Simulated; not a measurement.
# Molecular dynamics, with input and output: Mg$_{8}$O$_{9}$ (part 1 of 5)

- system: Mg$_{8}$O$_{9}$ (defect cell, 17 atoms in the cell)
- method: DFT PBE, scalar-relativistic, plane waves, PAW, PAW set soft_1, spin-polarised

The structure derives from an entry of the Crystallography Open Database. It belongs to a series of runs on one base structure; here: dynamics from the start.

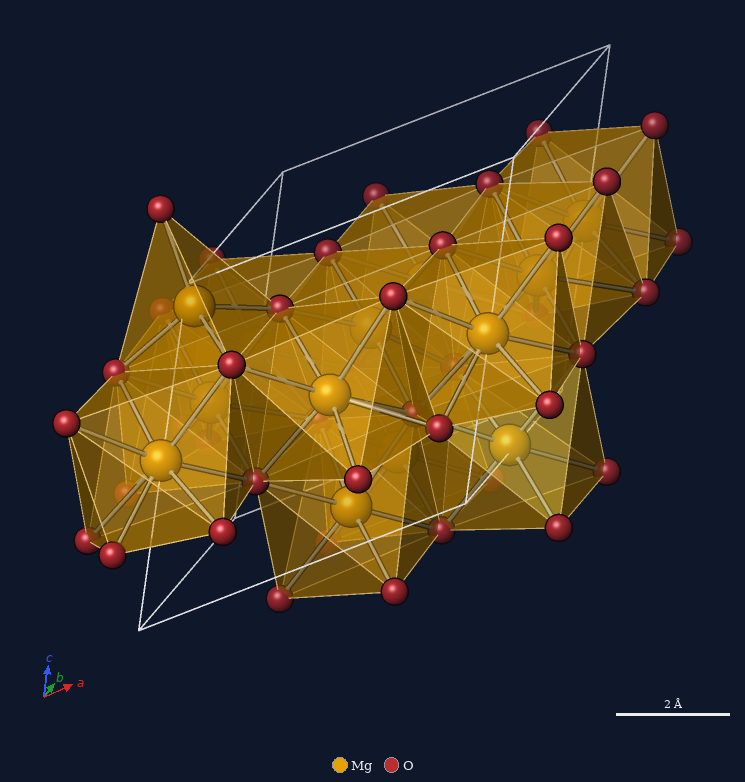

The structure as given in the input (polyhedral view of the cell of the calculation, seen slightly off an axis; polyhedra are completed across the faces of the cell).

## The input
```yaml
accuracy: low
crystal:
  lattice:
    - [0.0, 4.4424, 4.4424]
    - [4.4424, 0.0, 4.4424]
    - [4.4424, 4.4424, 0.0]
  atoms:
    - { symbol: Mg, position: [0.02683494, 0.02736038, -0.08102168] }
    - { symbol: O, position: [0.24608758, 0.2470645, 0.26074632] }
    - { symbol: Mg, position: [-0.00365829, -0.003301, 0.49369264] }
    - { symbol: O, position: [0.24779234, 0.24796456, 0.75833035] }
    - { symbol: Mg, position: [-0.01419325, 0.50126636, 0.01208243] }
    - { symbol: O, position: [0.30114194, 0.7174941, 0.26623931], spin: 0.39 }
    - { symbol: Mg, position: [-0.0032853, 0.51293745, 0.49361797] }
    - { symbol: O, position: [0.24758271, 0.74561859, 0.75921772] }
    - { symbol: Mg, position: [0.50041041, -0.01235392, 0.01151561] }
    - { symbol: O, position: [0.7164864, 0.30097473, 0.26602246], spin: 0.38 }
    - { symbol: Mg, position: [0.51327214, -0.00331288, 0.49369607] }
    - { symbol: O, position: [0.74592385, 0.24796579, 0.758318] }
    - { symbol: Mg, position: [0.50082459, 0.50126221, 0.01207419] }
    - { symbol: O, position: [0.71511989, 0.71752166, 0.26623503], spin: 0.39 }
    - { symbol: Mg, position: [0.48744155, 0.48758928, 0.53752947] }
    - { symbol: O, position: [0.7405227, 0.74129542, 0.77764398] }
    - { symbol: O, position: [0.9061112, 0.90454437, 0.28321622], spin: 0.7 }
magnetization:
  spin_polarized: true
basis:
  ecutwfc: 420.0
kpoints:
  mp_grid: { grid: [2, 2, 2] }
hamiltonian:
  xc: pbe
  pseudopotentials: { kind: paw, paw: { folder: soft_1 } }
scf:
  occupations: { method: fermi_dirac, width: 0.05 }
  lower_state_search: "off"
md:
  timestep: 1.5
  n_steps: 40
  ensemble: nve
  temperature: 1200.0
  initial_velocities: maxwell_boltzmann
  seed: 160726
```

Hardware: 2 threads of Arm Neoverse V1, 24 GiB of memory available, shared host.

Launched with:
```bash
dft run input.yaml --threads 2 --pin off --max-ram 5120MiB --backend cpu --events-out ev --progress --plain --runs-dir out
```

## Output
```
Warning: md: disabling space-group detection — thermal motion breaks the input geometry's symmetry, so no spatial operation reduces the k-mesh or symmetrises the density; time reversal is kept, so that k and −k are solved as one point where they differ and the mesh holds both, and exact exchange and, on two spinor components, a DFT+U term hold to it where the run has them: on two components no moment then forms, and a state that bears one, which a typed moment (crystal.atoms[].spin; refused beside efield: under a hybrid functional) reaches, can lie lower, under hf by electronvolts; crystal.symmetry.detect: false (a key that needs symmetry detection or time reversal refuses this as the deck is read) with time_reversal: false beside it drops time reversal too
Engine: dft, aarch64-unknown-linux-gnu
Pseudopotentials: kind: paw
Pseudopotential: Mg, paw, valence charge 10, recommended cutoff 420 eV (normal), [file]
Pseudopotential: O, paw, valence charge 6, recommended cutoff 420 eV (normal), [file]
Functional definition: PBE
  parameter kappa = 0.804
  parameter beta = 0.06672455060314922
  exchange = pbe_x(kappa = kappa, mu = beta*pi^2/3)
  correlation = pbe_c(beta = beta)
Crystal: 17 atoms, lattice volume = 175.341 Å³
Basis set: ecut = 420 eV, 3479 PW (Γ), exchange–correlation on 90×90×90 points (8 copies of the dense FFT grid, shifted against one another)
Bands: 85, of which v1, the nominal top of the filled ones, is band 67 counted from 1 (66 counted from 0)
Symmetry: 1 space group operations
k-points: 8
Non-local potential: Mg, projectors of the file, l = 0: 3, l = 1: 2, l = 2: 1
Non-local potential: O, projectors of the file, l = 0: 2, l = 1: 2, l = 2: 1
PAW form: soft (Blöchl's): semilocal exchange-correlation on the pseudo side does not see the compensation charge
PAW one-centre angular grid: Mg, 110 points (default); XC on 64 Gauss nodes
PAW one-centre angular grid: O, 110 points (default); XC on 64 Gauss nodes
Initial density: superposition of atomic densities (chi_scale 0.1, normalization cell, long waves kept (reshape's long-wave potential 0.09 eV rms))
Starting moments: Σ|m| = 1.86 μB on 4 of 17 sites
Initial wavefunctions: pseudopotential atomic-orbital guess
Functional: x = pbe(κ = 0.804, μ = 0.2195149727645171), c = pbe(β = 0.06672455060314922)
SCF iter   1: F=—  HF=-20513.780297 eV  |F-HF|=—  |Δ(HF+E_count)|=         —  Δρ=4.01e-2 (↑4.01e-2 ↓3.87e-2)  dr2=6.27e0  dr2_m=1.85e-1  M=0.821 μB ∫|m|=1.009 μB  β_m=0.30  ethr=3.10e-3  ⟨swp⟩=6.0  Hψ=5735  notcnv=0  defer=11
preconditioner: auto → Kerker (q_TF=auto, 2.609 Å⁻¹)  [metal: Δε(μ)=0.077 eV  Ē_g=14.235 eV  σ=0.050 eV  W_gap=0.37  n_scr=58 (ndim 8)  ℏωp=23.5 eV  f_vac=0.000  D(μ)=5.14/eV (n_scr^D=26)]
spin=Collinear: Kerker preconditioning applied to the charge; magnetization (m = ρ↑ − ρ↓) channel mixes plain (no charge-response kernel on spin).
SCF iter   2: F=—  HF=-20513.323377 eV  |F-HF|=—  |Δ(HF+E_count)|=   4.57e-1  Δρ=2.82e-2 (↑2.82e-2 ↓2.81e-2)  dr2=3.41e0  dr2_m=1.16e-1  M=0.755 μB ∫|m|=0.914 μB  β_m=0.30  ethr=3.10e-3  ⟨swp⟩=2.0  Hψ=1680  notcnv=0  defer=167
preconditioner: auto → Resta (q_TF=auto, 2.609 Å⁻¹)  ε∞=3.7  [insulator: Δε(μ)=0.114 eV  Ē_g=14.312 eV  σ=0.050 eV  W_gap=0.51  n_scr=58 (ndim 8)  ℏωp=23.5 eV  f_vac=0.000  D(μ)=4.52/eV (n_scr^D=26)  ε∞_Penn≈3.7]
spin=Collinear: Resta preconditioning applied to the charge; magnetization (m = ρ↑ − ρ↓) channel mixes plain (no charge-response kernel on spin).
SCF iter   3: F=—  HF=-20513.226734 eV  |F-HF|=—  |Δ(HF+E_count)|=   9.66e-2  Δρ=1.16e-2 (↑7.99e-3 ↓1.16e-2)  dr2=3.93e-1  dr2_m=6.43e-2  M=0.752 μB ∫|m|=0.877 μB  β_m=0.30  ethr=2.54e-3  ⟨swp⟩=2.4  Hψ=2264  notcnv=0  defer=168
SCF iter   4: F=—  HF=-20513.233926 eV  |F-HF|=—  |Δ(HF+E_count)|=   7.19e-3  Δρ=7.48e-3 (↑6.50e-3 ↓7.48e-3)  dr2=8.03e-2  dr2_m=4.84e-2  M=0.676 μB ∫|m|=0.791 μB  β_m=0.30  ethr=2.93e-4  ⟨swp⟩=2.1  Hψ=2186  notcnv=0  defer=180
SCF iter   5: F=—  HF=-20513.237457 eV  |F-HF|=—  |Δ(HF+E_count)|=   3.53e-3  Δρ=5.65e-3 (↑5.65e-3 ↓4.81e-3)  dr2=2.61e-2  dr2_m=3.53e-2  M=0.622 μB ∫|m|=0.727 μB  β_m=0.30  ethr=5.99e-5  ⟨swp⟩=2.1  Hψ=2312  notcnv=0  defer=180
SCF iter   6: F=—  HF=-20513.253182 eV  |F-HF|=—  |Δ(HF+E_count)|=   1.57e-2  Δρ=4.39e-3 (↑4.39e-3 ↓3.72e-3)  dr2=5.03e-3  dr2_m=2.54e-2  M=0.582 μB ∫|m|=0.678 μB  β_m=0.30  ethr=1.95e-5  ⟨swp⟩=2.0  Hψ=2312  notcnv=0  defer=180
SCF iter   7: F=—  HF=-20513.260011 eV  |F-HF|=—  |Δ(HF+E_count)|=   6.83e-3  Δρ=3.38e-3 (↑3.38e-3 ↓3.37e-3)  dr2=7.38e-4  dr2_m=1.80e-2  M=0.553 μB ∫|m|=0.640 μB  β_m=0.30  ethr=3.76e-6  ⟨swp⟩=2.0  Hψ=1644  notcnv=0  defer=180
SCF iter   8: F=—  HF=-20513.263384 eV  |F-HF|=—  |Δ(HF+E_count)|=   3.37e-3  Δρ=2.81e-3 (↑2.74e-3 ↓2.81e-3)  dr2=2.71e-4  dr2_m=1.23e-2  M=0.534 μB ∫|m|=0.614 μB  β_m=0.30  ethr=5.51e-7  ⟨swp⟩=2.0  Hψ=2252  notcnv=0  defer=180
SCF iter   9: F=—  HF=-20513.265802 eV  |F-HF|=—  |Δ(HF+E_count)|=   2.42e-3  Δρ=2.24e-3 (↑2.24e-3 ↓2.23e-3)  dr2=2.85e-5  dr2_m=7.99e-3  M=0.522 μB ∫|m|=0.595 μB  β_m=0.30  ethr=2.02e-7  ⟨swp⟩=2.0  Hψ=2258  notcnv=0  defer=180
Mixer restart at iter 9: flushing history
spin-set hold released at iteration 9 (site moments contracting): the magnetisation degrees of freedom join the quasi-Newton model from the next iteration; the mixer history was flushed
SCF iter  10: F=—  HF=-20513.267394 eV  |F-HF|=—  |Δ(HF+E_count)|=   1.59e-3  Δρ=1.79e-3 (↑1.78e-3 ↓1.79e-3)  dr2=1.99e-5  dr2_m=5.11e-3  M=0.515 μB ∫|m|=0.582 μB  β_m=0.56  ethr=2.12e-8  ⟨swp⟩=2.0  Hψ=2397  notcnv=0  defer=180
SCF iter  11: F=—  HF=-20513.269864 eV  |F-HF|=—  |Δ(HF+E_count)|=   2.47e-3  Δρ=3.54e-4 (↑3.54e-4 ↓2.46e-4)  dr2=3.28e-4  dr2_m=6.75e-5  M=0.499 μB ∫|m|=0.546 μB  β_m=0.53  ethr=1.49e-8  ⟨swp⟩=3.2  Hψ=2834  notcnv=0  defer=180
SCF iter  12: F=—  HF=-20513.269842 eV  |F-HF|=—  |Δ(HF+E_count)|=   2.20e-5  Δρ=1.18e-4 (↑1.10e-4 ↓1.18e-4)  dr2=1.44e-5  dr2_m=1.79e-5  M=0.497 μB ∫|m|=0.541 μB  β_m=0.63  ethr=1.49e-8  ⟨swp⟩=2.9  Hψ=2026  notcnv=0  defer=180
SCF iter  13: F=—  HF=-20513.269911 eV  |F-HF|=—  |Δ(HF+E_count)|=   6.89e-5  Δρ=6.47e-5 (↑3.60e-5 ↓6.47e-5)  dr2=4.18e-6  dr2_m=3.48e-6  M=0.498 μB ∫|m|=0.542 μB  β_m=0.79  ethr=1.08e-8  ⟨swp⟩=2.0  Hψ=1740  notcnv=0  defer=180
SCF iter  14: F=—  HF=-20513.269916 eV  |F-HF|=—  |Δ(HF+E_count)|=   4.81e-6  Δρ=6.87e-5 (↑6.87e-5 ↓3.56e-5)  dr2=1.63e-5  dr2_m=9.31e-7  M=0.498 μB ∫|m|=0.542 μB  β_m=0.79  ethr=3.12e-9  ⟨swp⟩=2.2  Hψ=1751  notcnv=0  defer=180
SCF iter  15: F=—  HF=-20513.269914 eV  |F-HF|=—  |Δ(HF+E_count)|=   1.73e-6  Δρ=1.28e-5 (↑1.28e-5 ↓6.07e-6)  dr2=1.34e-7  dr2_m=1.23e-7  M=0.498 μB ∫|m|=0.542 μB  β_m=0.90  ethr=3.12e-9  ⟨swp⟩=2.0  Hψ=1744  notcnv=0  defer=180
SCF iter  16: F=—  HF=-20513.269914 eV  |F-HF|=—  |Δ(HF+E_count)|=   1.02e-7  Δρ=6.77e-6 (↑6.77e-6 ↓5.79e-6)  dr2=1.13e-7  dr2_m=2.95e-8  M=0.498 μB ∫|m|=0.542 μB  β_m=0.86  ethr=7.46e-11  ⟨swp⟩=4.0  Hψ=3615  notcnv=0
iter 17 did not close the SCF: its close was put off for a magnetic moment that had not settled (scf_convergence_deferred on its scf_iter line)
SCF iter  17: F=-20513.269914 eV  HF=-20513.269914 eV  |F-HF|=7.95e-9  |Δ(HF+E_count)|=   8.67e-9  Δρ=2.18e-6 (↑2.18e-6 ↓1.64e-6)  dr2=1.08e-8  dr2_m=2.61e-9  M=0.498 μB ∫|m|=0.542 μB  β_m=0.80  ethr=7.46e-11  ⟨swp⟩=3.9  Hψ=3372  notcnv=0
iter 18 did not close the SCF: its close was put off for a magnetic moment that had not settled (scf_convergence_deferred on its scf_iter line)
SCF iter  18: F=-20513.269914 eV  HF=-20513.269914 eV  |F-HF|=8.19e-10  |Δ(HF+E_count)|=  1.82e-10  Δρ=8.76e-7 (↑7.43e-7 ↓8.76e-7)  dr2=1.38e-9  dr2_m=6.40e-10  M=0.498 μB ∫|m|=0.542 μB  β_m=0.82  ethr=8.08e-12  ⟨swp⟩=1.0  Hψ=3169  notcnv=0
SCF iter  19: F=-20513.269914 eV  HF=-20513.269914 eV  |F-HF|=4.15e-10  |Δ(HF+E_count)|=  2.55e-10  Δρ=4.43e-7 (↑4.43e-7 ↓4.35e-7)  dr2=5.81e-10  dr2_m=1.73e-10  M=0.498 μB ∫|m|=0.542 μB  ethr=1.03e-12  ⟨swp⟩=1.0  Hψ=3169  notcnv=0
SCF 1 converged in 19 iterations: F = -20513.269914 eV  dr2 = 5.81e-10
  greatest PAW one-centre occupation: 1.000 electrons in one spin orbital (limit 2), on the Mg atom at site 0 (counted from 0), in its partial waves of l = 0
md step     0: t =     0.00 fs  T =  1200.0 K  F+E_penalty+E_count = -20513.26991389 eV  E_kin = 2.481792 eV  conserved = -20510.78812191 eV  (19 SCF iters)
Initial density: handed on by an earlier stage of this run
Starting moments: Σ|m| = 1.86 μB on 4 of 17 sites; this step starts from the density that it was given
Initial wavefunctions: those handed on with the density
iter 1 solved again at ethr=1.39e-5 eV; its pass at ethr=3.10e-3 eV (dr2=1.87e-2 eV) is discarded
SCF iter   1: F=—  HF=-20513.237104 eV  |F-HF|=—  |Δ(HF+E_count)|=         —  Δρ=2.57e-3 (↑2.57e-3 ↓2.15e-3)  dr2=1.89e-2  dr2_m=1.38e-3  M=0.484 μB ∫|m|=0.529 μB  β_m=0.30  ethr=1.39e-5  ⟨swp⟩=2.3  Hψ=5203  notcnv=0
[...]
preconditioner: auto → Kerker (q_TF=auto, 2.609 Å⁻¹)  [metal: Δε(μ)=0.109 eV  Ē_g=14.553 eV  σ=0.050 eV  W_gap=0.48  n_scr=58 (ndim 8)  ℏωp=23.5 eV  f_vac=0.000  D(μ)=2.40/eV (n_scr^D=14)]
spin=Collinear: Kerker preconditioning applied to the charge; magnetization (m = ρ↑ − ρ↓) channel mixes plain (no charge-response kernel on spin).
preconditioner: auto → Resta (q_TF=auto, 2.609 Å⁻¹)  ε∞=3.6  [insulator: Δε(μ)=0.127 eV  Ē_g=14.552 eV  σ=0.050 eV  W_gap=0.54  n_scr=58 (ndim 8)  ℏωp=23.5 eV  f_vac=0.000  D(μ)=2.22/eV (n_scr^D=14)  ε∞_Penn≈3.6]
spin=Collinear: Resta preconditioning applied to the charge; magnetization (m = ρ↑ − ρ↓) channel mixes plain (no charge-response kernel on spin).
md step     1: t =     1.50 fs  T =  1183.5 K  F+E_penalty+E_count = -20513.23548366 eV  E_kin = 2.447693 eV  conserved = -20510.78779017 eV  (13 SCF iters)
[... from here on the SCF iterations and repeated set-up lines of each step are left out, up to the last step ...]
md step     2: t =     3.00 fs  T =  1141.5 K  F+E_penalty+E_count = -20513.14793290 eV  E_kin = 2.360802 eV  conserved = -20510.78713136 eV  (14 SCF iters)
md step     3: t =     4.50 fs  T =  1077.9 K  F+E_penalty+E_count = -20513.01597400 eV  E_kin = 2.229218 eV  conserved = -20510.78675598 eV  (14 SCF iters)
md step     4: t =     6.00 fs  T =  1000.7 K  F+E_penalty+E_count = -20512.85568995 eV  E_kin = 2.069532 eV  conserved = -20510.78615774 eV  (97 SCF iters)
md step     5: t =     7.50 fs  T =   910.6 K  F+E_penalty+E_count = -20512.66872760 eV  E_kin = 1.883213 eV  conserved = -20510.78551454 eV  (13 SCF iters)
md step     6: t =     9.00 fs  T =   813.6 K  F+E_penalty+E_count = -20512.46740090 eV  E_kin = 1.682715 eV  conserved = -20510.78468556 eV  (11 SCF iters)
md step     7: t =    10.50 fs  T =   716.4 K  F+E_penalty+E_count = -20512.26538174 eV  E_kin = 1.481609 eV  conserved = -20510.78377233 eV  (11 SCF iters)
md step     8: t =    12.00 fs  T =   625.9 K  F+E_penalty+E_count = -20512.07739677 eV  E_kin = 1.294535 eV  conserved = -20510.78286212 eV  (13 SCF iters)
md step     9: t =    13.50 fs  T =   549.2 K  F+E_penalty+E_count = -20511.91788731 eV  E_kin = 1.135840 eV  conserved = -20510.78204762 eV  (15 SCF iters)
md step    10: t =    15.00 fs  T =   492.4 K  F+E_penalty+E_count = -20511.79970085 eV  E_kin = 1.018297 eV  conserved = -20510.78140405 eV  (17 SCF iters)
md step    11: t =    16.50 fs  T =   460.3 K  F+E_penalty+E_count = -20511.73294450 eV  E_kin = 0.951938 eV  conserved = -20510.78100670 eV  (16 SCF iters)
md step    12: t =    18.00 fs  T =   456.0 K  F+E_penalty+E_count = -20511.72398616 eV  E_kin = 0.943071 eV  conserved = -20510.78091524 eV  (16 SCF iters)
md step    13: t =    19.50 fs  T =   480.4 K  F+E_penalty+E_count = -20511.77469396 eV  E_kin = 0.993525 eV  conserved = -20510.78116905 eV  (15 SCF iters)
md step    14: t =    21.00 fs  T =   532.0 K  F+E_penalty+E_count = -20511.88198470 eV  E_kin = 1.100220 eV  conserved = -20510.78176439 eV  (14 SCF iters)
md step    15: t =    22.50 fs  T =   606.9 K  F+E_penalty+E_count = -20512.03785317 eV  E_kin = 1.255212 eV  conserved = -20510.78264102 eV  (12 SCF iters)
md step    16: t =    24.00 fs  T =   699.3 K  F+E_penalty+E_count = -20512.22997888 eV  E_kin = 1.446218 eV  conserved = -20510.78376056 eV  (11 SCF iters)
md step    17: t =    25.50 fs  T =   801.2 K  F+E_penalty+E_count = -20512.44220659 eV  E_kin = 1.657034 eV  conserved = -20510.78517237 eV  (11 SCF iters)
md step    18: t =    27.00 fs  T =   902.8 K  F+E_penalty+E_count = -20512.65415512 eV  E_kin = 1.867184 eV  conserved = -20510.78697062 eV  (10 SCF iters)
md step    19: t =    28.50 fs  T =   991.8 K  F+E_penalty+E_count = -20512.84043908 eV  E_kin = 2.051291 eV  conserved = -20510.78914843 eV  (10 SCF iters)
md step    20: t =    30.00 fs  T =  1054.2 K  F+E_penalty+E_count = -20512.97162355 eV  E_kin = 2.180289 eV  conserved = -20510.79133476 eV  (9 SCF iters)
md step    21: t =    31.50 fs  T =  1077.3 K  F+E_penalty+E_count = -20513.02054348 eV  E_kin = 2.227982 eV  conserved = -20510.79256131 eV  (9 SCF iters)
md step    22: t =    33.00 fs  T =  1056.6 K  F+E_penalty+E_count = -20512.97679145 eV  E_kin = 2.185288 eV  conserved = -20510.79150322 eV  (9 SCF iters)
md step    23: t =    34.50 fs  T =  1004.2 K  F+E_penalty+E_count = -20512.86468392 eV  E_kin = 2.076930 eV  conserved = -20510.78775420 eV  (9 SCF iters)
md step    24: t =    36.00 fs  T =   948.9 K  F+E_penalty+E_count = -20512.74594464 eV  E_kin = 1.962550 eV  conserved = -20510.78339451 eV  (9 SCF iters)
```

The PBE dynamics run behind this (17 atoms in its input) needed 8.6 min of wall time on 2 threads of Arm Neoverse V1. The machine was shared, and the program was a development build.
